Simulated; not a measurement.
## Geometry relaxation, with input and output: GaAsNH$_{7}$ (part 1 of 2)

The run: geometry relaxation of GaAsNH$_{7}$. Method and program: RKS PBE0-D4/def2-SVP.

The input holds or restrains some coordinates. Forces given for the steps count only the free coordinates. Figures and captions count atoms from 1; the log counts them from 0 in places.

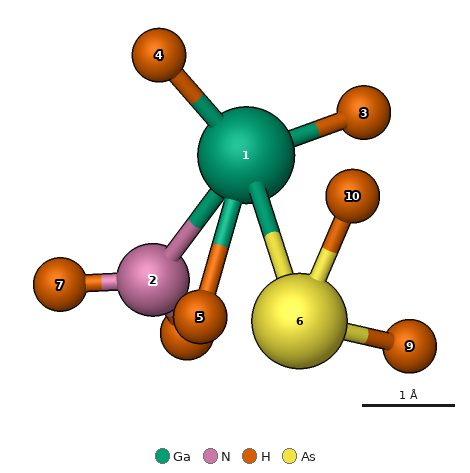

The structure as given in the input (ball-and-stick view, seen at a tilt; atoms are numbered from 1 in the order of the input). Sticks mark near contacts. Bond lengths as drawn: As–Ga 2.67 Å, As–H 1.52 Å, Ga–H 1.55 to 1.86 Å, Ga–N 1.97 Å and H–N 1.02 Å.

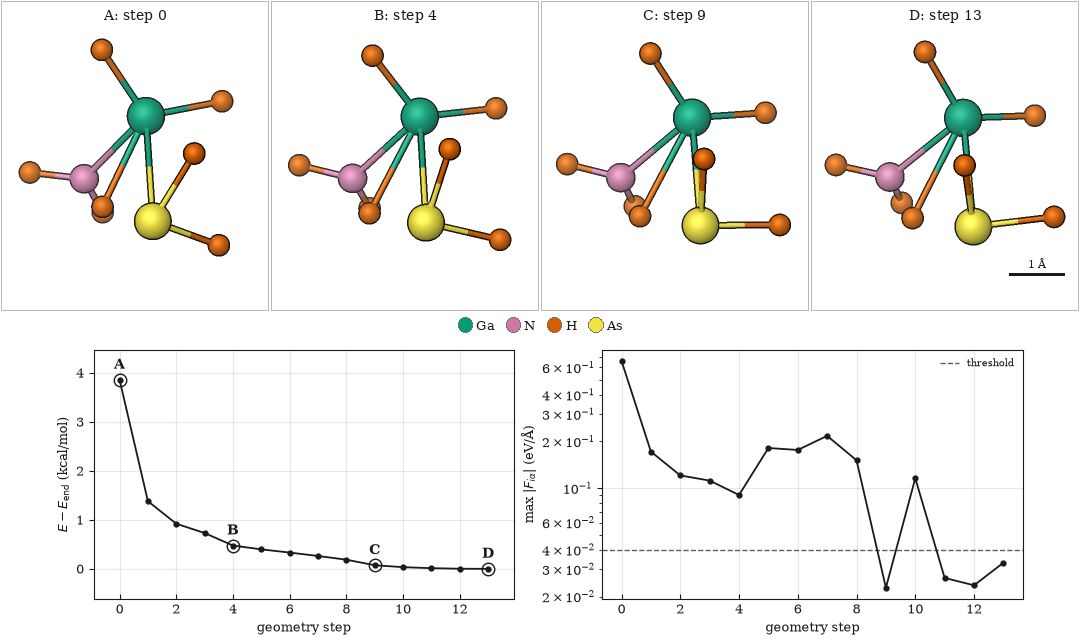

Frames of the restrained relaxation (ball-and-stick view, seen at a tilt) above the curves, on which the letters mark them (the first geometry is step 0 here and step 1 in the log).

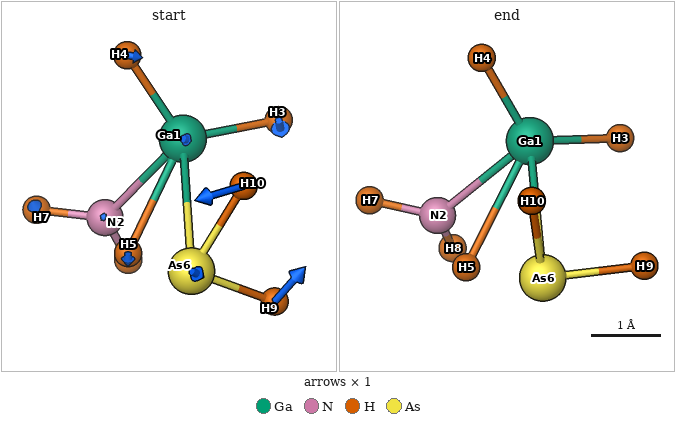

Before (left) and after (right) the restrained relaxation, at one scale (ball-and-stick view, seen at a tilt). The blue arrows give the displacements, at true length. The atom that moves furthest after the best rigid fit is H10 (0.84 Å). Largest moves by element: H 0.84 Å, As 0.31 Å, Ga 0.20 Å, N 0.09 Å. Among the contacts that change: Ga1–H5 1.860 → 2.075 Å, Ga1–H3 1.554 → 1.569 Å, Ga1–H4 1.556 → 1.569 Å, As6–H10 1.522 → 1.517 Å. Among the angles that change: Ga1–As6–H10 67.8° → 82.7°, H3–Ga1–H4 117.8° → 126.6°, H3–Ga1–H5 125.3° → 116.7°. Over 13 geometry steps the energy falls by 3.86 kcal/mol. Largest force component: 0.66 eV/Å at the start, 0.033 eV/Å at the end. (Atoms are counted from 1 in the order of the input.)

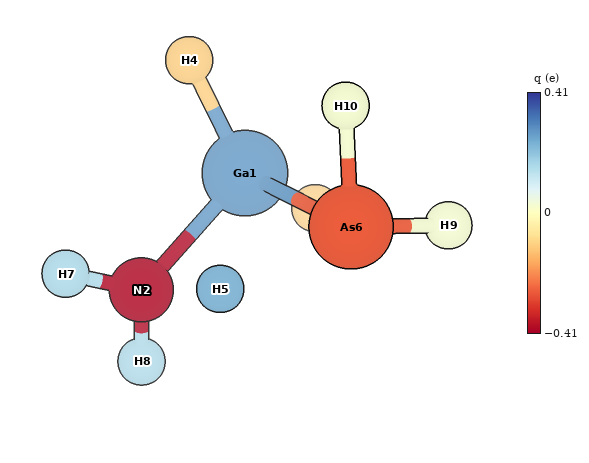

Mulliken charges, as the colour of each atom (ball-and-stick view, seen at a tilt; atoms are numbered from 1 in the order of the input). By element: Ga +0.27, N −0.39, H −0.11 to +0.23 and As −0.27 e.

These pictures come from the run below.

**Input file**
```yaml
crystal:
  periodic: [false, false, false]
  atoms:
    - {symbol: Ga, position_ang: [-0.140700, -0.803600, 0.466900]}
    - {symbol: N, position_ang: [1.297200, 0.530500, 0.696600]}
    - {symbol: H, position_ang: [0.304800, -2.062200, -0.328300]}
    - {symbol: H, position_ang: [-0.897100, -1.024400, 1.809100]}
    - {symbol: H, position_ang: [0.164000, 0.957600, -0.049100]}
    - {symbol: As, position_ang: [-1.455700, 0.900500, -1.116600]}
    - {symbol: H, position_ang: [1.455000, 1.082600, 1.535200]}
    - {symbol: H, position_ang: [2.138000, 0.585800, 0.128300]}
    - {symbol: H, position_ang: [-0.653000, 0.238800, -2.220200]}
    - {symbol: H, position_ang: [-2.212400, -0.405700, -0.921900]}
basis:
  gaussian: {orbitals: def2-SVP}
hamiltonian: {xc: pbe0, dispersion: d4}
relax: {f_tol: 0.04, max_steps: 150, escape_saddle: false, constraints: [{distance: [0, 5]}, {distance: [1, 4]}, {distance: [0, 1]}, {distance: [4, 5]}]}
```

Launch command:
```bash
dft run in.yaml --threads 8 --pin off --events-out ev --progress --plain --max-ram 19148MiB
```

**Output**
```
Functional definition: PBE0
  name "PBE0"
  cite "Adamo & Barone, J. Chem. Phys. 110, 6158 (1999) doi:10.1063/1.478522"
  cite "Perdew, Burke & Ernzerhof, Phys. Rev. Lett. 77, 3865 (1996) doi:10.1103/PhysRevLett.77.3865"
  parent pbe
  parameter a = 0.25
  parameter kappa = 0.804
  parameter beta = 0.06672455060314922
  exchange = (1 - a)*pbe_x(kappa = kappa, mu = beta*pi^2/3) + a*exact_x
  correlation = pbe_c(beta = beta)
1219 factors; integrals over basis functions are off by at most 2.9e-4 eV
mean field evaluation 1: about -114785.8688 eV, gradient 5.1e1 eV
mean field evaluation 2: about -114776.0542 eV, gradient 8.0e1 eV
mean field evaluation 4: about -114790.7396 eV, gradient 4.2e0 eV
mean field evaluation 8: about -114790.7759 eV, gradient 3.4e-2 eV
mean field -114790.77592350 eV, -4218.4832072061 hartree, gradient 3.0e-5 eV, S^2 0.000000; 0 other end points of the search recorded, 0 dependent functions left out
the calculation of the forces begins
reference -114790.77595242 eV, -4218.4832082688 hartree; 39, 39 occupied and 74, 74 virtual orbitals, 1219 factors
relax step   1: F+E_penalty+E_count = -114790.96093653 eV  Δ(F+E_penalty+E_count) = +0.000e0 eV  max|allowed force component| = 6.617e-1 eV/Å  Δτ_max = 0.0000 Å  (26 SCF iters, accepted)
  distance Ga 0 - As 5 held at 2.672200 Å   reaction = -5.4063e-1 eV/Å
  distance N 1 - H 4 held at 1.422190 Å   reaction = +1.9064e0 eV/Å
  distance Ga 0 - N 1 held at 1.974878 Å   reaction = -6.1118e-1 eV/Å
  distance H 4 - As 5 held at 1.940682 Å   reaction = +3.4014e-1 eV/Å
these checks for a lower state are left out or cut short: starts, cluster_reference, orbital_swaps, neighbouring_geometries, increment
1219 factors; integrals over basis functions are off by at most 3.0e-4 eV
mean field evaluation 16: about -114790.7948 eV, gradient 7.9e0 eV
mean field -114790.88248545 eV, -4218.4871232854 hartree, gradient 8.0e-6 eV, S^2 0.000000; 0 other end points of the search recorded, 0 dependent functions left out
[... from here on the field's lines of each further geometry are left out, up to the last ...]
relax step   2: F+E_penalty+E_count = -114791.06843629 eV  Δ(F+E_penalty+E_count) = -1.075e-1 eV  max|allowed force component| = 1.719e-1 eV/Å  Δτ_max = 0.1288 Å  (29 SCF iters, accepted)
relax step   3: F+E_penalty+E_count = -114791.08837618 eV  Δ(F+E_penalty+E_count) = -1.994e-2 eV  max|allowed force component| = 1.208e-1 eV/Å  Δτ_max = 0.0547 Å  (26 SCF iters, accepted)
relax step   4: F+E_penalty+E_count = -114791.09660407 eV  Δ(F+E_penalty+E_count) = -8.228e-3 eV  max|allowed force component| = 1.118e-1 eV/Å  Δτ_max = 0.1489 Å  (29 SCF iters, accepted)
relax step   5: F+E_penalty+E_count = -114791.10766077 eV  Δ(F+E_penalty+E_count) = -1.106e-2 eV  max|allowed force component| = 9.030e-2 eV/Å  Δτ_max = 0.1083 Å  (26 SCF iters, accepted)
relax step   6: F+E_penalty+E_count = -114791.11108242 eV  Δ(F+E_penalty+E_count) = -3.422e-3 eV  max|allowed force component| = 1.814e-1 eV/Å  Δτ_max = 0.1019 Å  (26 SCF iters, accepted)
relax step   7: F+E_penalty+E_count = -114791.11388361 eV  Δ(F+E_penalty+E_count) = -2.801e-3 eV  max|allowed force component| = 1.762e-1 eV/Å  Δτ_max = 0.0525 Å  (26 SCF iters, accepted)
relax step   8: F+E_penalty+E_count = -114791.11692546 eV  Δ(F+E_penalty+E_count) = -3.042e-3 eV  max|allowed force component| = 2.172e-1 eV/Å  Δτ_max = 0.1496 Å  (29 SCF iters, accepted)
relax step   9: F+E_penalty+E_count = -114791.12020826 eV  Δ(F+E_penalty+E_count) = -3.283e-3 eV  max|allowed force component| = 1.512e-1 eV/Å  Δτ_max = 0.0525 Å  (26 SCF iters, accepted)
relax step  10: F+E_penalty+E_count = -114791.12510756 eV  Δ(F+E_penalty+E_count) = -4.899e-3 eV  max|allowed force component| = 2.279e-2 eV/Å  Δτ_max = 0.1030 Å  (26 SCF iters, accepted)
relax step  11: F+E_penalty+E_count = -114791.12682122 eV  Δ(F+E_penalty+E_count) = -1.714e-3 eV  max|allowed force component| = 1.157e-1 eV/Å  Δτ_max = 0.1335 Å  (26 SCF iters, accepted)
relax step  12: F+E_penalty+E_count = -114791.12770836 eV  Δ(F+E_penalty+E_count) = -8.871e-4 eV  max|allowed force component| = 2.636e-2 eV/Å  Δτ_max = 0.0180 Å  (24 SCF iters, accepted)
relax step  13: F+E_penalty+E_count = -114791.12821843 eV  Δ(F+E_penalty+E_count) = -5.101e-4 eV  max|allowed force component| = 2.362e-2 eV/Å  Δτ_max = 0.0496 Å  (25 SCF iters, accepted)
the calculation of the forces begins
reference -114790.94385227 eV, -4218.4893784744 hartree; 39, 39 occupied and 74, 74 virtual orbitals, 1219 factors
relax step  14: F+E_penalty+E_count = -114791.12829642 eV  Δ(F+E_penalty+E_count) = -7.799e-5 eV  max|allowed force component| = 3.302e-2 eV/Å  Δτ_max = 0.0452 Å  (25 SCF iters, accepted)
  distance Ga 0 - As 5 held at 2.672200 Å   reaction = -1.0174e-1 eV/Å
  distance N 1 - H 4 held at 1.422190 Å   reaction = +2.5148e0 eV/Å
  distance Ga 0 - N 1 held at 1.974878 Å   reaction = -6.1963e-1 eV/Å
  distance H 4 - As 5 held at 1.940682 Å   reaction = +1.0289e-1 eV/Å
1219 factors; integrals over basis functions are off by at most 3.2e-4 eV
mean field evaluation 96: about -114790.9429 eV, gradient 7.0e-1 eV
mean field -114790.94382337 eV, -4218.4893774126 hartree, gradient 4.8e-5 eV, S^2 0.000000; 1 other end points of the search recorded, 0 dependent functions left out
the calculation of the forces begins
reference -114790.94385227 eV, -4218.4893784744 hartree; 39, 39 occupied and 74, 74 virtual orbitals, 1219 factors
Total energy: -114791.12832531 eV, -4218.4961577337 hartree
Atom 0 at     0.008098    -0.903891     0.348615 Å, force    -0.333756    -0.516305    -0.057817 eV/Å
Atom 1 at     1.254869     0.566513     0.777118 Å, force    -1.259885     1.392213    -1.512066 eV/Å
Atom 2 at     0.748182    -1.976294    -0.524755 Å, force    -0.003613     0.003572     0.006831 eV/Å
Atom 3 at    -0.917577    -1.181156     1.584861 Å, force     0.009823     0.001775    -0.012867 eV/Å
Atom 4 at     0.315482     1.085477    -0.156076 Å, force     1.579073    -0.951406     1.585912 eV/Å
Atom 5 at    -1.238710     0.805141    -1.283969 Å, force     0.028621     0.067390     0.000810 eV/Å
Atom 6 at     1.218148     1.061474     1.667007 Å, force    -0.003558    -0.023476    -0.033024 eV/Å
Atom 7 at     2.202507     0.584299     0.403434 Å, force    -0.029085     0.002438     0.013490 eV/Å
Atom 8 at    -1.122051    -0.346357    -2.265239 Å, force    -0.003275     0.020351     0.025020 eV/Å
Atom 9 at    -2.468848     0.304695    -0.550995 Å, force     0.015654     0.003448    -0.016290 eV/Å
Dipole moment:     0.458480     0.281870     0.254536 e Å
```

**Trajectory as extended XYZ (Å, eV, eV/Å), 14 frames, from step=1 to step=14**
```
10
Properties=species:S:1:pos:R:3:forces:R:3 step=1 energy=-114790.96094
Ga   -0.1407   -0.8036    0.4669   -0.0144  -1.0579   0.4173
N     1.2972    0.5305    0.6966   -1.1084   0.9324  -0.9512
H     0.3048   -2.0622   -0.3283    0.1158  -0.0188  -0.3325
H    -0.8971   -1.0244    1.8091   -0.2156   0.2628   0.1536
H     0.1640    0.9576   -0.0491    1.4442   0.0791   0.8292
As   -1.4557    0.9005   -1.1166    0.1715   0.0325   0.0202
H     1.4550    1.0826    1.5352   -0.2484  -0.0406   0.1619
H     2.1380    0.5858    0.1283   -0.0471  -0.1890  -0.2112
H    -0.6530    0.2388   -2.2202    0.0668   0.0698  -0.2598
H    -2.2124   -0.4057   -0.9219   -0.1643  -0.0703   0.1726
```

Cost: the PBE0-D4/def2-SVP run behind this (10 atoms in its input) took 16 s of wall time on 8 threads of Arm Neoverse V2. The host was shared with other jobs. The program was a development build.
